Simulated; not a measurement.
**CaZn3: single points about a listed cell**

A set of self-consistent runs on CaZn3 under swapped elements, distortions that keep the symmetry, to map its energy surface near the listed cell.

Method: DFT PBEsol, scalar-relativistic, plane waves, PAW.

## Step 1: The starting structure

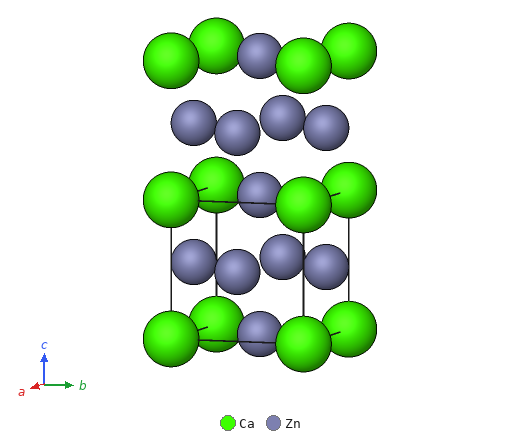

The starting structure, seen slightly off an axis (calcium green, zinc blue). 1×1×2 cells are drawn. Atoms on the faces are drawn again on the opposite ones.

Coordinates:

```cif
data_structure
_symmetry_space_group_name_H-M 'P 1'
_symmetry_Int_Tables_number 1
_cell_length_a 4.3348
_cell_length_b 4.3348
_cell_length_c 4.3348
_cell_angle_alpha 90.000
_cell_angle_beta 90.000
_cell_angle_gamma 90.000
_cell_volume 81.46
loop_
_atom_site_label
_atom_site_type_symbol
_atom_site_fract_x
_atom_site_fract_y
_atom_site_fract_z
_atom_site_occupancy
Ca1 Ca 0.00000 0.00000 0.00000 1
Zn1 Zn 0.50000 0.50000 0.00000 1
Zn2 Zn 0.50000 0.00000 0.50000 1
Zn3 Zn 0.00000 0.50000 0.50000 1
```

The structure comes from the Materials Project (structure only).

## Step 2: A distortion that keeps the symmetry

Against the listed cell: strain xx, yy, zz, yz, xz, xy = +3.1, +3.1, +3.1, +0.0, +0.0, +0.0 %.

File input.yaml:

```yaml
crystal:
  lattice:
    - [4.4676987234, 0.0, 0.0]
    - [0.0, 4.4676987234, 0.0]
    - [0.0, 0.0, 4.4676987234]
  atoms:
    - { symbol: Ca, position: [0.0, 0.0, 0.0] }
    - { symbol: Zn, position: [0.5, 0.5, 0.0] }
    - { symbol: Zn, position: [0.5, 0.0, 0.5] }
    - { symbol: Zn, position: [0.0, 0.5, 0.5] }
basis:
  ecutwfc: 420
kpoints:
  mp_grid: { grid: [10, 10, 10] }
hamiltonian:
  xc: pbesol
scf:
  occupations: { method: gaussian, width: 0.1 }
output:
  forces: true
  stress: true
  eigenvalues: true
  populations: true
  write_density: true
  write_potential: true
  elf: true
  volumetric_format: npy
```

Run with:

```sh
$ dft run input.yaml --threads 1 --pin off --max-ram 1331MiB --backend cpu --events-out ev --progress --plain --runs-dir out
```

What it wrote, cut to the lines that bear on the results:

```text
Warning: RAYON_NUM_THREADS=1 ignored (pool sized by the plan → 1); use --threads N
[...]
Pseudopotentials: kind: paw
Pseudopotential: Ca, paw, valence charge 10, recommended cutoff 420 eV (normal), Ca.paw
Pseudopotential: Zn, paw, valence charge 12, recommended cutoff 420 eV (normal), Zn.paw
Functional definition: PBEsol
[...]
Crystal: 4 atoms, lattice volume = 89.177 Å³
Basis set: ecut = 420 eV, 1743 PW (Γ), exchange–correlation on 60×60×60 points (8 copies of the dense FFT grid, shifted against one another)
Bands: 28, of which v1, the nominal top of the filled ones, is band 23 counted from 1 (22 counted from 0)
Symmetry: 48 space group operations
Space group: Pm-3m (ITA 221), of the structure as read, at distance tolerance 4.5e-5 Å
k-points: 56 of 1000
[...]
SCF iter   1: F=—  HF=-11636.414105 eV  |F-HF|=—  |Δ(HF+E_count)|=         —  Δρ=3.50e-3  dr2=7.73e-3  ethr=1.77e-3  ⟨swp⟩=6.9  Hψ=7052  notcnv=0
[...]
SCF iter   7: F=-11636.412241 eV  HF=-11636.412241 eV  |F-HF|=2.30e-9  |Δ(HF+E_count)|=   6.29e-8  Δρ=5.15e-6  dr2=1.94e-8  ethr=2.17e-10  ⟨swp⟩=9.9  Hψ=10680  notcnv=0
[...]
SCF converged after 7 iterations
Free energy (F): -11636.412241 eV
[...]
E sigma→0 (E₀):  -11636.408168 eV
Entropy (-TS):   -0.008148 eV (-2.037 meV/atom)
Fermi energy:    7.303338 eV
[...]
--- Forces (eV/Å), atoms counted from 1 ---
  atom   1  Ca    -0.00000000    -0.00000000     0.00000000
  atom   2  Zn     0.00000000    -0.00000000     0.00000000
  atom   3  Zn     0.00000000    -0.00000000    -0.00000000
  atom   4  Zn     0.00000000    -0.00000000    -0.00000000
[...]
--- Stress (GPa, compression-positive) ---
       -5.442848       0.000000      -0.000000
        0.000000      -5.442848       0.000000
        0.000000       0.000000      -5.442848
  P = ⅓ Tr σ = -5.4428 GPa (-54.428 kbar)
--- Band table (eV; the first three rows and the last of 56) ---
  k-point 0: bands = ["-33.5139", "-14.6265", "-14.6265", "-14.6265", "-0.1146", "0.1464", "0.1494", "0.1494", "0.1494", "0.1811", "0.1811", "0.4293", "0.4293", "0.4293", "0.5844", "0.5844", "0.6339", "0.7070", "0.7070", "0.7070", "6.5370", "6.5370", "7.5523", "7.5523", "7.5523", [...]
--- Löwdin populations: 4 sites ---
  site symbol       q [e]
     0     Ca      9.1279
     1     Zn     11.6400
     2     Zn     11.6400
     3     Zn     11.6400
  spilling = 0.042435 (of n_electrons = 46.000000)
```

Run time: 22 s. Hardware: 1 thread of an x86-64 CPU, shared host; peak memory 0.41 GiB.

By site:

```
atom  Löwdin electrons
 Ca1              9.13
 Zn2             11.64
 Zn3             11.64
 Zn4             11.64
```

The Löwdin counts miss 1.95 of the 46 electrons, which the atomic orbitals do not span, so they are no charges.

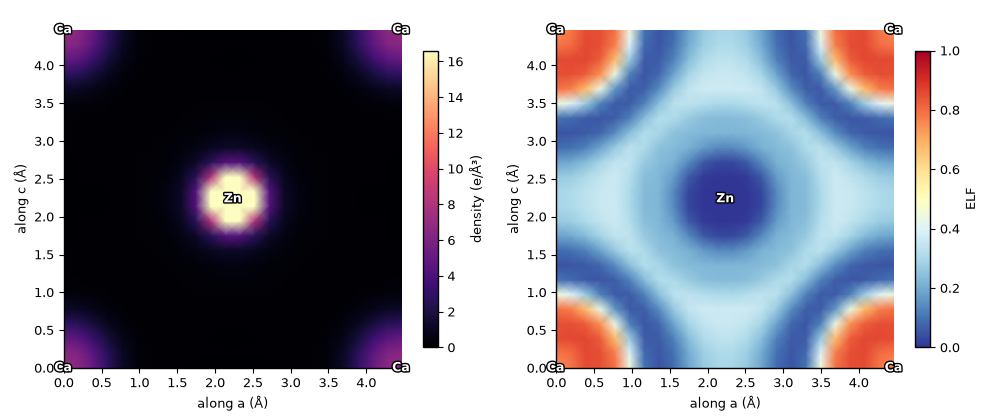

Density (left) and ELF (right) in a lattice plane of the grid's cell (edges 4.47 and 4.47 Å, at 0.000 of the third edge), which holds Ca and Zn. Only atoms in the plane are labelled; the density scale stops at 16.61 e/Å³. Both are smooth fields of the valence electrons: close to the nuclei they are not physical.

## Step 3: Variant: mixing.algorithm anderson, mixing.beta 0.7

input.yaml, as its differences from that of step 2:

```diff
@@ -18,10 +18,6 @@
   occupations: { method: gaussian, width: 0.1 }
+  mixing: { algorithm: anderson, beta: 0.7 }
 output:
   forces: true
+  eigenvalues: true
   stress: true
-  eigenvalues: true
-  populations: true
-  write_density: true
-  write_potential: true
-  elf: true
-  volumetric_format: npy
```

Run with:

```sh
$ dft run input.yaml --threads 1 --pin off --max-ram 1331MiB --backend cpu --events-out ev --progress --plain --runs-dir out
```

What it wrote, cut to the lines that bear on the results:

```text
Warning: RAYON_NUM_THREADS=1 ignored (pool sized by the plan → 1); use --threads N
[...]
Pseudopotentials: kind: paw
Pseudopotential: Ca, paw, valence charge 10, recommended cutoff 420 eV (normal), Ca.paw
Pseudopotential: Zn, paw, valence charge 12, recommended cutoff 420 eV (normal), Zn.paw
Functional definition: PBEsol
[...]
Crystal: 4 atoms, lattice volume = 89.177 Å³
Basis set: ecut = 420 eV, 1743 PW (Γ), exchange–correlation on 60×60×60 points (8 copies of the dense FFT grid, shifted against one another)
Bands: 28, of which v1, the nominal top of the filled ones, is band 23 counted from 1 (22 counted from 0)
Symmetry: 48 space group operations
Space group: Pm-3m (ITA 221), of the structure as read, at distance tolerance 4.5e-5 Å
k-points: 56 of 1000
[...]
SCF iter   1: F=—  HF=-11636.414105 eV  |F-HF|=—  |Δ(HF+E_count)|=         —  Δρ=3.50e-3  dr2=7.73e-3  ethr=1.77e-3  ⟨swp⟩=6.9  Hψ=7052  notcnv=0
[...]
SCF converged after 8 iterations
Stability not checked: this state was not tested for a lower state beside it, because the mixer in use, unlike msr1, does not test its closes by its own steps (another_mixer; see scf.mixing.algorithm and scf.lower_state_search)
Free energy (F): -11636.412241 eV
[...]
E sigma→0 (E₀):  -11636.408168 eV
Entropy (-TS):   -0.008147 eV (-2.037 meV/atom)
Fermi energy:    7.303361 eV
[...]
--- Forces (eV/Å), atoms counted from 1 ---
  atom   1  Ca    -0.00000000    -0.00000000     0.00000000
  atom   2  Zn     0.00000000    -0.00000000     0.00000000
  atom   3  Zn     0.00000000    -0.00000000    -0.00000000
  atom   4  Zn     0.00000000     0.00000000    -0.00000000
[...]
--- Stress (GPa, compression-positive) ---
       -5.442805       0.000000       0.000000
       -0.000000      -5.442805       0.000000
       -0.000000       0.000000      -5.442805
  P = ⅓ Tr σ = -5.4428 GPa (-54.428 kbar)
--- Band table (eV; the first three rows and the last of 56) ---
[... band rows left out ...]
[...]
```

It took 17 s on 1 thread of an x86-64 CPU, shared host; peak memory 0.42 GiB.

```
    run     ending  energy change  pressure (GPa)  gap (eV)  force (eV/Å)  cycles  time
 step 2  converged              0            -5.4      0.00          0.00       7  22 s
variant  converged   0.0 meV/atom            -5.4      0.00          0.00       8  17 s
```

With the changed mixing the energy agrees within 0.5 meV/atom.

## Step 4: A distortion that keeps the symmetry

Against the listed cell: strain xx, yy, zz, yz, xz, xy = +3.4, +3.4, +3.4, +0.0, +0.0, +0.0 %.

input.yaml, as its differences from that of step 2:

```diff
@@ -2,5 +2,5 @@
   lattice:
-    - [4.4676987234, 0.0, 0.0]
-    - [0.0, 4.4676987234, 0.0]
-    - [0.0, 0.0, 4.4676987234]
+    - [4.4833908297, 0.0, 0.0]
+    - [0.0, 4.4833908297, 0.0]
+    - [0.0, 0.0, 4.4833908297]
   atoms:
@@ -23,5 +23 @@
   populations: true
-  write_density: true
-  write_potential: true
-  elf: true
-  volumetric_format: npy
```

Run with:

```sh
$ dft run input.yaml --threads 1 --pin off --max-ram 1331MiB --backend cpu --events-out ev --progress --plain --runs-dir out
```

What it wrote, cut to the lines that bear on the results:

```text
Warning: RAYON_NUM_THREADS=1 ignored (pool sized by the plan → 1); use --threads N
[...]
Pseudopotentials: kind: paw
Pseudopotential: Ca, paw, valence charge 10, recommended cutoff 420 eV (normal), Ca.paw
Pseudopotential: Zn, paw, valence charge 12, recommended cutoff 420 eV (normal), Zn.paw
Functional definition: PBEsol
[...]
Crystal: 4 atoms, lattice volume = 90.120 Å³
Basis set: ecut = 420 eV, 1791 PW (Γ), exchange–correlation on 60×60×60 points (8 copies of the dense FFT grid, shifted against one another)
Bands: 28, of which v1, the nominal top of the filled ones, is band 23 counted from 1 (22 counted from 0)
Symmetry: 48 space group operations
Space group: Pm-3m (ITA 221), of the structure as read, at distance tolerance 4.5e-5 Å
k-points: 56 of 1000
[...]
SCF iter   1: F=—  HF=-11636.381452 eV  |F-HF|=—  |Δ(HF+E_count)|=         —  Δρ=3.43e-3  dr2=7.73e-3  ethr=1.77e-3  ⟨swp⟩=6.9  Hψ=7097  notcnv=0
[...]
SCF converged after 7 iterations
Free energy (F): -11636.379570 eV
[...]
E sigma→0 (E₀):  -11636.375403 eV
Entropy (-TS):   -0.008332 eV (-2.083 meV/atom)
Fermi energy:    7.199209 eV
[...]
--- Forces (eV/Å), atoms counted from 1 ---
  atom   1  Ca    -0.00000000     0.00000000     0.00000000
  atom   2  Zn     0.00000000     0.00000000     0.00000000
  atom   3  Zn     0.00000000    -0.00000000    -0.00000000
  atom   4  Zn     0.00000000     0.00000000     0.00000000
[...]
--- Stress (GPa, compression-positive) ---
       -5.657218      -0.000000       0.000000
       -0.000000      -5.657218       0.000000
        0.000000       0.000000      -5.657218
  P = ⅓ Tr σ = -5.6572 GPa (-56.572 kbar)
--- Band table (eV; the first three rows and the last of 56) ---
[... band rows left out ...]
[...]
--- Löwdin populations: 4 sites ---
  site symbol       q [e]
     0     Ca      9.1281
     1     Zn     11.6425
     2     Zn     11.6425
     3     Zn     11.6425
  spilling = 0.042272 (of n_electrons = 46.000000)
```

Wall time 18 s (1 thread of an x86-64 CPU, shared host); peak memory 0.42 GiB.

By site:

```
atom  Löwdin electrons
 Ca1              9.13
 Zn2             11.64
 Zn3             11.64
 Zn4             11.64
```

The Löwdin counts miss 1.94 of the 46 electrons, which the atomic orbitals do not span, so they are no charges.

## Step 5: Variant: occupations.method methfessel_paxton, occupations.width 0.005

input.yaml, as its differences from that of step 4:

```diff
@@ -17,7 +17,6 @@
 scf:
-  occupations: { method: gaussian, width: 0.1 }
+  occupations: { method: methfessel_paxton, width: 0.005 }
 output:
   forces: true
+  eigenvalues: true
   stress: true
-  eigenvalues: true
-  populations: true
```

Run with:

```sh
$ dft run input.yaml --threads 1 --pin off --max-ram 1331MiB --backend cpu --events-out ev --progress --plain --runs-dir out
```

What it wrote, cut to the lines that bear on the results:

```text
Warning: RAYON_NUM_THREADS=1 ignored (pool sized by the plan → 1); use --threads N
[...]
Pseudopotentials: kind: paw
Pseudopotential: Ca, paw, valence charge 10, recommended cutoff 420 eV (normal), Ca.paw
Pseudopotential: Zn, paw, valence charge 12, recommended cutoff 420 eV (normal), Zn.paw
Functional definition: PBEsol
[...]
Crystal: 4 atoms, lattice volume = 90.120 Å³
Basis set: ecut = 420 eV, 1791 PW (Γ), exchange–correlation on 60×60×60 points (8 copies of the dense FFT grid, shifted against one another)
Bands: 28, of which v1, the nominal top of the filled ones, is band 23 counted from 1 (22 counted from 0)
Symmetry: 48 space group operations
Space group: Pm-3m (ITA 221), of the structure as read, at distance tolerance 4.5e-5 Å
k-points: 56 of 1000
[...]
SCF iter   1: F=—  HF=-11636.376720 eV  |F-HF|=—  |Δ(HF+E_count)|=         —  Δρ=3.46e-3  dr2=8.29e-3  ethr=1.77e-3  ⟨swp⟩=7.5  Hψ=7208  notcnv=0
[...]
SCF converged after 6 iterations
Stability not checked: this state was not tested for a lower state beside it, because cold or Methfessel-Paxton smearing, or corrected tetrahedra, fill the levels in a way that the test cannot read (fill_not_monotonic; see scf.lower_state_search)
Free energy (F): -11636.374736 eV
[...]
E sigma→0 (E₀):  -11636.374725 eV
Entropy (-TS):   -0.000043 eV (-0.011 meV/atom)
Fermi energy:    7.196534 eV
[...]
--- Forces (eV/Å), atoms counted from 1 ---
  atom   1  Ca    -0.00000000     0.00000000    -0.00000000
  atom   2  Zn     0.00000000    -0.00000000     0.00000000
  atom   3  Zn     0.00000000    -0.00000000     0.00000000
  atom   4  Zn     0.00000000    -0.00000000     0.00000000
[...]
--- Stress (GPa, compression-positive) ---
       -5.677072       0.000000      -0.000000
        0.000000      -5.677072      -0.000000
        0.000000      -0.000000      -5.677072
  P = ⅓ Tr σ = -5.6771 GPa (-56.771 kbar)
--- Band table (eV; the first three rows and the last of 56) ---
[... band rows left out ...]
[...]
```

Run time: 14 s. Hardware: 1 thread of an x86-64 CPU, shared host; peak memory 0.43 GiB.

```
    run     ending        energy change  pressure (GPa)  gap (eV)  force (eV/Å)  cycles  time
 step 4  converged                    0            -5.7      0.00          0.00       7  18 s
variant  converged  +0.2 meV/atom (σ→0)            -5.7      0.00          0.00       6  14 s
```

Changing the smearing hardly moves the energy: +0.2 meV/atom. Cost: 6 SCF cycles against 7.

## Step 6: Substitution of an element, cell strained: Zn → Ni, first probe

Against the listed cell: Ni takes all sites of Zn, and lengths are scaled by 1.007 as a first guess of the size; strain xx, yy, zz, yz, xz, xy = +0.7, +0.7, +0.7, +0.0, +0.0, +0.0 %.

File input.yaml:

```yaml
crystal:
  lattice:
    - [4.3926900329, 0.0, 0.0]
    - [0.0, 4.3926900329, 0.0]
    - [0.0, 0.0, 4.3926900329]
  atoms:
    - { symbol: Ca, position: [0.0, 0.0, 0.0] }
    - { symbol: Ni, position: [0.5, 0.5, 0.0], spin: 2.0 }
    - { symbol: Ni, position: [0.5, 0.0, 0.5], spin: 2.0 }
    - { symbol: Ni, position: [0.0, 0.5, 0.5], spin: 2.0 }
basis:
  ecutwfc: 420
kpoints:
  mp_grid: { grid: [4, 4, 4] }
hamiltonian:
  xc: pbesol
scf:
  occupations: { method: gaussian, width: 0.1 }
  lower_state_search: "off"
output:
  forces: true
  stress: true
  eigenvalues: true
  populations: true
magnetization:
  spin_polarized: true
```

Run with:

```sh
$ dft run input.yaml --threads 1 --pin off --max-ram 1331MiB --backend cpu --events-out ev --progress --plain --runs-dir out
```

What it wrote, cut to the lines that bear on the results:

```text
Warning: RAYON_NUM_THREADS=1 ignored (pool sized by the plan → 1); use --threads N
[...]
Pseudopotentials: kind: paw
Pseudopotential: Ca, paw, valence charge 10, recommended cutoff 420 eV (normal), Ca.paw
Pseudopotential: Ni, paw, valence charge 18, recommended cutoff 420 eV (normal), Ni.paw
Functional definition: PBEsol
[...]
Crystal: 4 atoms, lattice volume = 84.760 Å³
Basis set: ecut = 420 eV, 1647 PW (Γ), exchange–correlation on 60×60×60 points (8 copies of the dense FFT grid, shifted against one another)
Bands: 42, of which v1, the nominal top of the filled ones, is band 32 counted from 1 (31 counted from 0)
Symmetry: 48 space group operations
Space group: Pm-3m (ITA 221), of the structure as read, at distance tolerance 4.4e-5 Å
Magnetic group: BNS 221.92 (UNI 1594), of the structure as read, at distance tolerance 4.4e-5 Å
k-points: 10 of 64
[...]
Starting moments: Σ|m| = 6 μB on 3 of 4 sites
[...]
Free energy (F): -19205.169860 eV
[...]
E sigma→0 (E₀):  -19205.154571 eV
Entropy (-TS):   -0.030577 eV (-7.644 meV/atom)
Fermi energy:    8.013996 eV
[...]
--- Forces (eV/Å), atoms counted from 1 ---
  atom   1  Ca    -0.00000000    -0.00000000     0.00000000
  atom   2  Ni     0.00000000     0.00000000     0.00000000
  atom   3  Ni     0.00000000    -0.00000000     0.00000000
  atom   4  Ni     0.00000000     0.00000000     0.00000000
[...]
--- Stress (GPa, compression-positive) ---
      -18.199967       0.000000       0.000000
        0.000000     -18.199967       0.000000
        0.000000       0.000000     -18.199967
  P = ⅓ Tr σ = -18.2000 GPa (-182.000 kbar)
--- Band table (eV; the first three rows and the last of 20) ---
[...]
--- Löwdin populations: 4 sites ---
  site symbol       q [e]    m [muB]
     0     Ca      8.8249    -0.0210
     1     Ni     18.0495     0.3524
     2     Ni     18.0495     0.3524
     3     Ni     18.0495     0.3524
  spilling = 0.016038 (of n_electrons = 64.000000)
```

Run time: 13 s. Hardware: 1 thread of an x86-64 CPU, shared host; peak memory 0.38 GiB.

Per atom:

```
atom  moment in the atom's sphere (μB)  Löwdin electrons
 Ca1                             -0.04              8.82
 Ni2                              0.36             18.05
 Ni3                              0.36             18.05
 Ni4                              0.36             18.05
```

The Löwdin counts miss 1.03 of the 64 electrons, which the atomic orbitals do not span, so they are no charges.

## Step 7: Substitution of an element, cell strained: Zn → Ni

File input.yaml:

```yaml
crystal:
  lattice:
    - [4.3926900329, 0.0, 0.0]
    - [0.0, 4.3926900329, 0.0]
    - [0.0, 0.0, 4.3926900329]
  atoms:
    - { symbol: Ca, position: [0.0, 0.0, 0.0] }
    - { symbol: Ni, position: [0.5, 0.5, 0.0], spin: 0.4 }
    - { symbol: Ni, position: [0.5, 0.0, 0.5], spin: 0.4 }
    - { symbol: Ni, position: [0.0, 0.5, 0.5], spin: 0.4 }
basis:
  ecutwfc: 420
kpoints:
  mp_grid: { grid: [10, 10, 10] }
hamiltonian:
  xc: pbesol
scf:
  occupations: { method: gaussian, width: 0.1 }
output:
  forces: true
  stress: true
  eigenvalues: true
  populations: true
magnetization:
  spin_polarized: true
```

Run with:

```sh
$ dft run input.yaml --threads 1 --pin off --max-ram 1331MiB --backend cpu --events-out ev --progress --plain --runs-dir out
```

What it wrote, cut to the lines that bear on the results:

```text
Warning: RAYON_NUM_THREADS=1 ignored (pool sized by the plan → 1); use --threads N
[...]
Pseudopotentials: kind: paw
Pseudopotential: Ca, paw, valence charge 10, recommended cutoff 420 eV (normal), Ca.paw
Pseudopotential: Ni, paw, valence charge 18, recommended cutoff 420 eV (normal), Ni.paw
Functional definition: PBEsol
[...]
Crystal: 4 atoms, lattice volume = 84.760 Å³
Basis set: ecut = 420 eV, 1647 PW (Γ), exchange–correlation on 60×60×60 points (8 copies of the dense FFT grid, shifted against one another)
Bands: 40, of which v1, the nominal top of the filled ones, is band 32 counted from 1 (31 counted from 0)
Symmetry: 48 space group operations
Space group: Pm-3m (ITA 221), of the structure as read, at distance tolerance 4.4e-5 Å
Magnetic group: BNS 221.92 (UNI 1594), of the structure as read, at distance tolerance 4.4e-5 Å
k-points: 56 of 1000
[...]
Starting moments: Σ|m| = 1.2 μB on 3 of 4 sites
[...]
Free energy (F): -19205.167713 eV
[...]
E sigma→0 (E₀):  -19205.150727 eV
Entropy (-TS):   -0.033972 eV (-8.493 meV/atom)
Fermi energy:    7.987666 eV
[...]
--- Forces (eV/Å), atoms counted from 1 ---
  atom   1  Ca    -0.00000000    -0.00000000     0.00000000
  atom   2  Ni     0.00000000     0.00000000     0.00000000
  atom   3  Ni    -0.00000000    -0.00000000    -0.00000000
  atom   4  Ni     0.00000000    -0.00000000    -0.00000000
[...]
--- Stress (GPa, compression-positive) ---
      -18.024850       0.000000      -0.000000
       -0.000000     -18.024850       0.000000
        0.000000       0.000000     -18.024850
  P = ⅓ Tr σ = -18.0248 GPa (-180.248 kbar)
--- Band table (eV; the first three rows and the last of 112) ---
[...]
--- Löwdin populations: 4 sites ---
  site symbol       q [e]    m [muB]
     0     Ca      8.8518     0.0144
     1     Ni     18.0439     0.4723
     2     Ni     18.0439     0.4723
     3     Ni     18.0439     0.4723
  spilling = 0.015884 (of n_electrons = 64.000000)
```

It took 61 s on 1 thread of an x86-64 CPU, shared host; peak memory 0.58 GiB.

Site by site:

```
atom  moment in the atom's sphere (μB)  Löwdin electrons
 Ca1                             -0.04              8.85
 Ni2                              0.49             18.04
 Ni3                              0.49             18.04
 Ni4                              0.49             18.04
```

The Löwdin counts miss 1.02 of the 64 electrons, which the atomic orbitals do not span, so they are no charges.

## Step 8: Results

| step | case | energy (meV/atom) | pressure (GPa) | largest force (eV/Å) | gap on the mesh (eV) |
| --- | --- | --- | --- | --- | --- |
| 2 | a distortion that keeps the symmetry | +0.0 | -5.4 | 0.00 | 0.00 |
| 4 | a distortion that keeps the symmetry | +8.2 | -5.7 | 0.00 | 0.00 |
| 7 | substitution of an element, cell strained: Zn → Ni | n/a | -18.0 | 0.00 | 0.00 |

Energies are counted from step 2, with the smearing taken to zero. Other atoms or functionals have another zero of energy (n/a). A gap of 0.00 means none on the mesh at this level.

In words: The distorted cells of the listed formula and level show no gap on the mesh.
